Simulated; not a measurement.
Ti: geometry relaxation (part 1 of 2)

The run: geometry relaxation of Ti (Cmcm, 10 atoms in the cell). Method and program: DFT PBE, scalar-relativistic, plane waves, PAW, no spin polarisation.

The structure derives from an entry of the Crystallography Open Database. It belongs to a series of runs on one base structure; here: film's bulk on the substrate's plane, third vector and atoms relaxed. Figures and captions count atoms from 1; the log counts them from 0 in places.

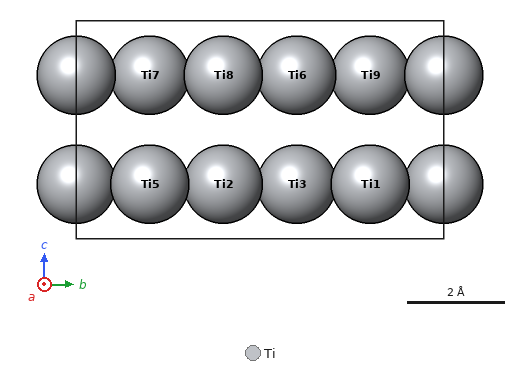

Figure 1. The structure as given in the input (spheres-only view of the cell of the calculation, along the a axis; atoms are numbered from 1 in the order of the input). An atom can appear more than once, as a periodic image.

**Input**
```yaml
crystal:
  lattice:
    - [5.0976115221, 0.0, 0.0]
    - [-2.5488057611, 7.6464172832, 0.0]
    - [0.0, 0.0, 4.5358752635]
  atoms:
    - { symbol: Ti, position: [0.7333333333, 0.8, 0.25] }
    - { symbol: Ti, position: [0.5333333333, 0.4, 0.25] }
    - { symbol: Ti, position: [0.1333333333, 0.6, 0.25] }
    - { symbol: Ti, position: [0.3333333333, 0.0, 0.25] }
    - { symbol: Ti, position: [0.9333333333, 0.2, 0.25] }
    - { symbol: Ti, position: [0.4666666667, 0.6, 0.75] }
    - { symbol: Ti, position: [0.2666666667, 0.2, 0.75] }
    - { symbol: Ti, position: [0.8666666667, 0.4, 0.75] }
    - { symbol: Ti, position: [0.0666666667, 0.8, 0.75] }
    - { symbol: Ti, position: [0.6666666667, 0.0, 0.75] }
basis:
  ecutwfc: 420
kpoints:
  mp_grid: { grid: [7, 5, 8] }
hamiltonian:
  xc: pbe
scf:
  occupations: { method: gaussian, width: 0.1 }
output:
  forces: true
  stress: true
  eigenvalues: true
relax:
  adjacent_minimum: "off"
  f_tol: 0.01
  max_steps: 50
  cell: { fix: [a, b, gamma], stress_tol: 0.1 }
```

Hardware: 8 threads of Intel Xeon @ 2.50GHz (Skylake/Cascade Lake), 32 GiB of memory available, shared host.

Launched with:
```bash
dft run input.yaml --threads 8 --pin off --max-ram 20480MiB --backend cpu --events-out ev --progress --plain --runs-dir out
```

**Log**
```
Warning: crystal.symmetry: narrowed to the stabiliser of the k-point mesh — unitary ops 40 → 20; excluded 20 operations that carry a point of the 7×5×8 mesh (shift [0, 0, 0]) off the mesh (the run samples exactly the mesh kpoints.mp_grid names, as under crystal.symmetry.detect: false, and its converged state has the mesh's symmetry, not the crystal's; ε∞, the Born charges and the force constants of a linear response (`dielectric:` by the response, `phonons.method: dfpt`) are averaged over those of the crystal's operations that the state keeps within a tolerance, where `mesh_tensors`, `unaveraged_element` or `gamma_mean_max_change_ev_ang2` stands beside them; a row that `dielectric.field_direction` solves alone is averaged likewise, with nothing beside; a Γ-centred mesh of equal divisions is mapped onto itself by every operation and keeps the whole group, as does a half-shifted one under kpoints.further_shifts: images)
Engine: dft, x86_64-unknown-linux-gnu
Pseudopotentials: kind: paw
Pseudopotential: Ti, paw, valence charge 12, recommended cutoff 420 eV (normal), Ti.paw
Functional definition: PBE
  parameter kappa = 0.804
  parameter beta = 0.06672455060314922
  exchange = pbe_x(kappa = kappa, mu = beta*pi^2/3)
  correlation = pbe_c(beta = beta)
Crystal: 10 atoms, lattice volume = 176.801 Å³
Basis set: ecut = 420 eV, 3483 PW (Γ), exchange–correlation on 72×108×64 points (8 copies of the dense FFT grid, shifted against one another)
Bands: 72, of which v1, the nominal top of the filled ones, is band 60 counted from 1 (59 counted from 0)
Symmetry: 20 space group operations
k-points: 90 of 280
Non-local potential: Ti, projectors of the file, l = 0: 3, l = 1: 2, l = 2: 3, l = 3: 1
PAW form: soft (Blöchl's): semilocal exchange-correlation on the pseudo side does not see the compensation charge
PAW one-centre angular grid: Ti, 590 points (default); XC on 64 Gauss nodes
Initial density: superposition of atomic densities (neutral atoms: chi_scale 0, normalization atom), corrected by the library's trained network
Initial wavefunctions: pseudopotential atomic-orbital guess
Functional: x = pbe(κ = 0.804, μ = 0.2195149727645171), c = pbe(β = 0.06672455060314922)
SCF iter   1: F=—  HF=-24996.559751 eV  |F-HF|=—  |Δ(HF+E_count)|=         —  Δρ=5.72e-3  dr2=3.15e-2  ethr=1.77e-3  ⟨swp⟩=6.7  Hψ=25333  notcnv=0
preconditioner: auto → Kerker (q_TF=auto, 2.558 Å⁻¹)  [metal: Δε(μ)=0.012 eV  Ē_g=2.329 eV  σ=0.100 eV  W_gap=0.07  n_scr=46 (ndim 8)  ℏωp=17.7 eV  f_vac=0.000  D(μ)=10.52/eV (n_scr^D=116)]
SCF iter   2: F=—  HF=-24996.552001 eV  |F-HF|=—  |Δ(HF+E_count)|=   7.75e-3  Δρ=2.87e-3  dr2=9.29e-3  ethr=2.62e-5  ⟨swp⟩=2.2  Hψ=9654  notcnv=0  defer=2
SCF iter   3: F=—  HF=-24996.551286 eV  |F-HF|=—  |Δ(HF+E_count)|=   7.15e-4  Δρ=5.09e-4  dr2=3.03e-4  ethr=7.74e-6  ⟨swp⟩=2.4  Hψ=9908  notcnv=0  defer=2
SCF iter   4: F=—  HF=-24996.551324 eV  |F-HF|=—  |Δ(HF+E_count)|=   3.74e-5  Δρ=1.40e-4  dr2=4.05e-5  ethr=2.52e-7  ⟨swp⟩=3.0  Hψ=12645  notcnv=0  defer=2
SCF iter   5: F=—  HF=-24996.551099 eV  |F-HF|=—  |Δ(HF+E_count)|=   2.24e-4  Δρ=3.68e-5  dr2=2.02e-6  ethr=3.37e-8  ⟨swp⟩=2.9  Hψ=12187  notcnv=0  defer=2
SCF iter   6: F=-24996.551099 eV  HF=-24996.551099 eV  |F-HF|=1.52e-8  |Δ(HF+E_count)|=   2.69e-7  Δρ=9.41e-6  dr2=8.07e-8  ethr=8.33e-11  ⟨swp⟩=7.0  Hψ=26143  notcnv=0
SCF 1 converged in 6 iterations: F = -24996.551099 eV  dr2 = 8.07e-8
  greatest PAW one-centre occupation: 0.999 electrons in one spin orbital (limit 2), on the Ti atom at site 9 (counted from 0), in its partial waves of l = 0
relax step   1: F+E_penalty+E_count = -24996.55109922 eV  Δ(F+E_penalty+E_count) = +0.000e0 eV  max|allowed force component| = 1.309e-1 eV/Å  Δτ_max = 0.0000 Å  P = -1.626 GPa  Ω = 176.801 Å³  fix = [a, b, gamma]  reactions: a -1.109, b -5.147 GPa; gamma +1.727 GPa/rad  (6 SCF iters, dr2 threshold 1.00e-7 eV, accepted)
Crystal: 10 atoms, lattice volume = 178.699 Å³
Basis set: ecut = 420 eV, 3543 PW (Γ), exchange–correlation on 72×108×64 points (8 copies of the dense FFT grid, shifted against one another)
Initial density: handed on by an earlier stage of this run
Initial wavefunctions: those handed on with the density
iter 1 solved again at ethr=9.17e-6 eV; its pass at ethr=3.10e-3 eV (dr2=1.10e-2 eV) is discarded
SCF iter   1: F=—  HF=-24996.579653 eV  |F-HF|=—  |Δ(HF+E_count)|=         —  Δρ=3.06e-3  dr2=1.09e-2  ethr=9.17e-6  ⟨swp⟩=2.8  Hψ=35306  notcnv=0
preconditioner: auto → Kerker (q_TF=auto, 2.553 Å⁻¹)  [metal: Δε(μ)=0.001 eV  Ē_g=2.294 eV  σ=0.100 eV  W_gap=0.01  n_scr=46 (ndim 8)  ℏωp=17.6 eV  f_vac=0.000  D(μ)=11.74/eV (n_scr^D=126)]
SCF iter   2: F=—  HF=-24996.577225 eV  |F-HF|=—  |Δ(HF+E_count)|=   2.43e-3  Δρ=1.62e-3  dr2=3.43e-3  ethr=9.05e-6  ⟨swp⟩=2.0  Hψ=10894  notcnv=0
SCF iter   3: F=—  HF=-24996.576537 eV  |F-HF|=—  |Δ(HF+E_count)|=   6.88e-4  Δρ=3.03e-4  dr2=1.68e-4  ethr=2.86e-6  ⟨swp⟩=2.5  Hψ=10789  notcnv=0
SCF iter   4: F=—  HF=-24996.576428 eV  |F-HF|=—  |Δ(HF+E_count)|=   1.09e-4  Δρ=6.25e-5  dr2=3.20e-6  ethr=1.40e-7  ⟨swp⟩=2.5  Hψ=11157  notcnv=0
iter 5 did not close the SCF: its close was put off for the readings that it lacked (scf_convergence_deferred on its scf_iter line)
SCF iter   5: F=-24996.576429 eV  HF=-24996.576429 eV  |F-HF|=9.60e-9  |Δ(HF+E_count)|=   5.43e-7  Δρ=7.31e-6  dr2=5.77e-8  ethr=2.67e-9  ⟨swp⟩=2.5  Hψ=10795  notcnv=0
SCF iter   6: F=-24996.576429 eV  HF=-24996.576429 eV  |F-HF|=3.67e-9  |Δ(HF+E_count)|=   5.65e-9  Δρ=2.26e-6  dr2=6.57e-9  ethr=4.81e-11  ⟨swp⟩=3.5  Hψ=21119  notcnv=0
the search or the solves at the SCF's close seem to have found levels that the self-consistency loop had missed (the run counts 1). By its estimate they hold under 1e-12 electrons; where the run keeps them, the occupations were computed again with them
SCF 2 converged in 6 iterations: F = -24996.576429 eV  dr2 = 6.57e-9
relax step   2: F+E_penalty+E_count = -24996.57642890 eV  Δ(F+E_penalty+E_count) = -2.533e-2 eV  max|allowed force component| = 2.119e-2 eV/Å  Δτ_max = 0.0406 Å  P = -2.826 GPa  Ω = 178.699 Å³  energy of the carried Pulay correction = -1.651e-4 eV  fix = [a, b, gamma]  reactions: a -2.875, b -4.873 GPa; gamma +1.579 GPa/rad  (6 SCF iters, dr2 threshold 1.00e-6 eV, accepted)
Crystal: 10 atoms, lattice volume = 178.045 Å³
Basis set: ecut = 420 eV, 3519 PW (Γ), exchange–correlation on 72×108×64 points (8 copies of the dense FFT grid, shifted against one another)
iter 1 solved again at ethr=2.06e-7 eV; its pass at ethr=3.10e-3 eV (dr2=2.48e-4 eV) is discarded
SCF iter   1: F=—  HF=-24996.578902 eV  |F-HF|=—  |Δ(HF+E_count)|=         —  Δρ=4.64e-4  dr2=2.51e-4  ethr=2.06e-7  ⟨swp⟩=3.3  Hψ=31314  notcnv=0
preconditioner: auto → Kerker (q_TF=auto, 2.555 Å⁻¹)  [metal: Δε(μ)=0.001 eV  Ē_g=2.304 eV  σ=0.100 eV  W_gap=0.01  n_scr=46 (ndim 8)  ℏωp=17.6 eV  f_vac=0.000  D(μ)=11.59/eV (n_scr^D=126)]
SCF iter   2: F=—  HF=-24996.578735 eV  |F-HF|=—  |Δ(HF+E_count)|=   1.67e-4  Δρ=2.46e-4  dr2=7.65e-5  ethr=2.06e-7  ⟨swp⟩=2.0  Hψ=11000  notcnv=0
SCF iter   3: F=—  HF=-24996.578722 eV  |F-HF|=—  |Δ(HF+E_count)|=   1.29e-5  Δρ=4.75e-5  dr2=4.05e-6  ethr=6.37e-8  ⟨swp⟩=2.3  Hψ=11356  notcnv=0
iter 4 did not close the SCF: its close was put off for the readings that it lacked (scf_convergence_deferred on its scf_iter line)
SCF iter   4: F=-24996.578721 eV  HF=-24996.578721 eV  |F-HF|=2.32e-8  |Δ(HF+E_count)|=   5.27e-7  Δρ=1.02e-5  dr2=1.26e-7  ethr=3.38e-9  ⟨swp⟩=2.9  Hψ=11349  notcnv=0
iter 5 did not close the SCF: its close was put off for the readings that it lacked (scf_convergence_deferred on its scf_iter line)
SCF iter   5: F=-24996.578721 eV  HF=-24996.578721 eV  |F-HF|=5.11e-9  |Δ(HF+E_count)|=  4.51e-10  Δρ=2.83e-6  dr2=8.53e-9  ethr=1.05e-10  ⟨swp⟩=3.0  Hψ=13158  notcnv=0
SCF iter   6: F=-24996.578721 eV  HF=-24996.578721 eV  |F-HF|=5.09e-11  |Δ(HF+E_count)|=   1.86e-9  Δρ=5.12e-7  dr2=2.76e-10  ethr=7.10e-12  ⟨swp⟩=1.2  Hψ=18022  notcnv=0
the search or the solves at the SCF's close seem to have found levels that the self-consistency loop had missed (the run counts 2). By its estimate they hold under 1e-12 electrons; where the run keeps them, the occupations were computed again with them
SCF 3 converged in 6 iterations: F = -24996.578721 eV  dr2 = 2.76e-10
relax step   3: F+E_penalty+E_count = -24996.57872147 eV  Δ(F+E_penalty+E_count) = -2.293e-3 eV  max|allowed force component| = 5.444e-4 eV/Å  Δτ_max = 0.0057 Å  P = -2.432 GPa  Ω = 178.045 Å³  energy of the carried Pulay correction = -1.084e-4 eV  fix = [a, b, gamma]  reactions: a -2.515, b -4.705 GPa; gamma +1.534 GPa/rad  (6 SCF iters, dr2 threshold 1.00e-6 eV, accepted)
Initial wavefunctions: pseudopotential atomic-orbital guess (no wavefunctions were taken with the density)
iter 1 solved again at ethr=5.41e-7 eV; its pass at ethr=3.10e-3 eV (dr2=6.49e-4 eV) is discarded
SCF iter   1: F=—  HF=-24996.578902 eV  |F-HF|=—  |Δ(HF+E_count)|=         —  Δρ=9.39e-5  dr2=3.36e-7  ethr=5.41e-7  ⟨swp⟩=3.4  Hψ=39402  notcnv=0
eigensolver tolerance schedule: the retry pair's looser diagonalisation over-reported the residual by 1933.66 of it (diagonalisation noise at 0.51 of the residual, at the tolerance the schedule requests for it); recorded, not acted on — ethr = c·dr2/N_el stays at c = 1.0e-1
preconditioner: auto → Kerker (q_TF=auto, 2.555 Å⁻¹)  [metal: Δε(μ)=0.001 eV  Ē_g=2.303 eV  σ=0.100 eV  W_gap=0.01  n_scr=46 (ndim 8)  ℏωp=17.6 eV  f_vac=0.000  D(μ)=11.60/eV (n_scr^D=126)]
SCF iter   2: F=—  HF=-24996.578814 eV  |F-HF|=—  |Δ(HF+E_count)|=   8.73e-5  Δρ=4.76e-5  dr2=8.62e-8  ethr=2.80e-10  ⟨swp⟩=2.3  Hψ=9426  notcnv=0
iter 3 did not close the SCF: its close was put off for the readings that it lacked (scf_convergence_deferred on its scf_iter line)
SCF iter   3: F=-24996.578824 eV  HF=-24996.578824 eV  |F-HF|=5.49e-10  |Δ(HF+E_count)|=   9.72e-6  Δρ=5.19e-7  dr2=6.78e-11  ethr=7.19e-11  ⟨swp⟩=1.0  Hψ=6481  notcnv=0
iter 4 did not close the SCF: its close was put off for the readings that it lacked (scf_convergence_deferred on its scf_iter line)
SCF iter   4: F=-24996.578824 eV  HF=-24996.578824 eV  |F-HF|=1.46e-11  |Δ(HF+E_count)|=  6.00e-10  Δρ=1.54e-7  dr2=1.40e-11  ethr=1.00e-12  ⟨swp⟩=1.5  Hψ=6697  notcnv=0
iter 5 did not close the SCF: its close was put off for the readings that it lacked (scf_convergence_deferred on its scf_iter line)
SCF iter   5: F=-24996.578824 eV  HF=-24996.578824 eV  |F-HF|=3.64e-12  |Δ(HF+E_count)|=  1.46e-11  Δρ=2.14e-8  dr2=6.03e-13  ethr=1.00e-12  ⟨swp⟩=1.0  Hψ=6480  notcnv=0
iter 6 did not close the SCF: its close was put off for the readings that it lacked (scf_convergence_deferred on its scf_iter line)
SCF iter   6: F=-24996.578824 eV  HF=-24996.578824 eV  |F-HF|=7.28e-12  |Δ(HF+E_count)|=  7.28e-12  Δρ=6.82e-9  dr2=3.05e-14  ethr=1.00e-12  ⟨swp⟩=1.0  Hψ=6480  notcnv=0
SCF iter   7: F=-24996.578824 eV  HF=-24996.578824 eV  |F-HF|=3.64e-12  |Δ(HF+E_count)|=  3.64e-12  Δρ=1.94e-9  dr2=3.36e-15  ethr=1.00e-12  ⟨swp⟩=1.3  Hψ=13643  notcnv=0
SCF 4 converged in 7 iterations: F = -24996.578824 eV  dr2 = 3.36e-15
relax step   4: F+E_penalty+E_count = -24996.57882412 eV  Δ(F+E_penalty+E_count) = -1.027e-4 eV  max|allowed force component| = 5.447e-4 eV/Å  Δτ_max = 0.0000 Å  P = -2.433 GPa  Ω = 178.045 Å³  fix = [a, b, gamma]  reactions: a -2.516, b -4.706 GPa; gamma +1.534 GPa/rad  stress off target by 7.70e-2 GPa on what of the cell is left free  SCF on the basis re-selected at this cell (its energy is not comparable with the rows above)  (7 SCF iters)
```

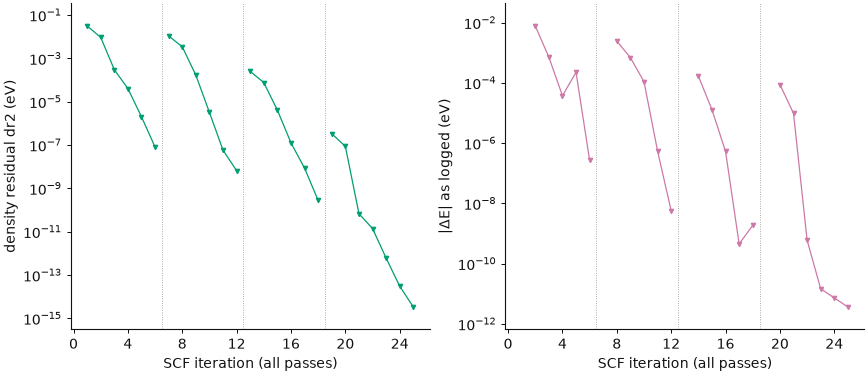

Figure 2. Convergence of the self-consistent field: density residual dr2 and size of the energy change against the SCF iteration. The dotted lines part the SCF passes of the relaxation: geometry steps, rejected trials and re-solves on a re-selected basis. The passes take 6, 6, 6 and 7 iterations.

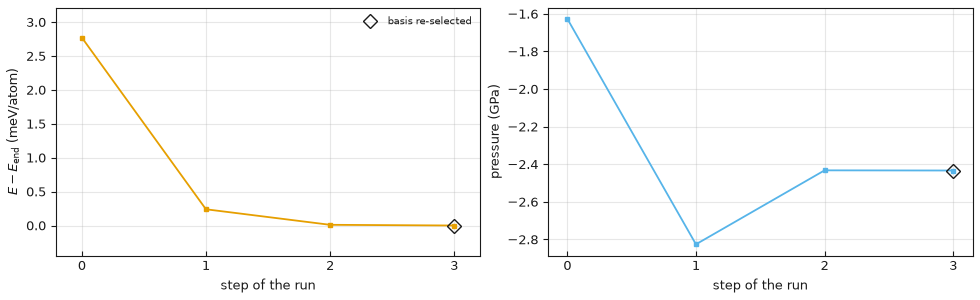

Figure 3. Progress of the relaxation, step by step (the first geometry is step 0 here and step 1 in the log).

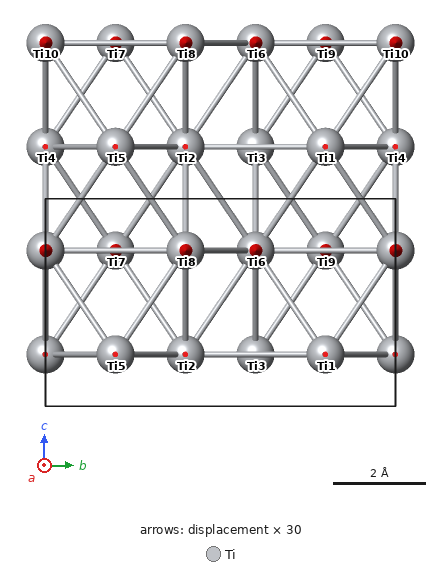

Figure 4. The starting structure with the displacements (without the part carried along by the change of the cell) as red arrows, magnified 30 times (ball-and-stick view of the cell of the calculation, repeated 1 × 1 × 2, along the a axis). The largest moves relative to the cell, 0.035 Å, are those of 10 atoms (Ti1, Ti2, Ti3, Ti4 and others). Cell: a stays at 5.098 Å, b stays at 8.060 Å, c 4.536 → 4.568 Å (+0.7 %). Volume +0.7 %. Among the contacts that change: Ti1–Ti9 2.834 → 2.889 Å, Ti1–Ti10 2.864 → 2.857 Å. The space group stays Cmcm (No. 63). Over 2 geometry steps the energy falls by 2.8 meV per atom. Largest force component: 0.13 eV/Å at the start, 0.00055 eV/Å at the end. Pressure: −1.63 GPa at the start and −2.43 GPa at the end. A last SCF at the same geometry on a re-selected plane-wave basis shifts the energy by next to nothing (0.0 meV per atom). (Atoms are counted from 1 in the order of the input.)

Cost: the PBE cell relaxation behind this (10 atoms in its input) took 44 s on 8 threads of Intel Xeon Platinum 8259CL (Skylake/Cascade Lake). The machine was shared, so the time is rough. The program was a development build.
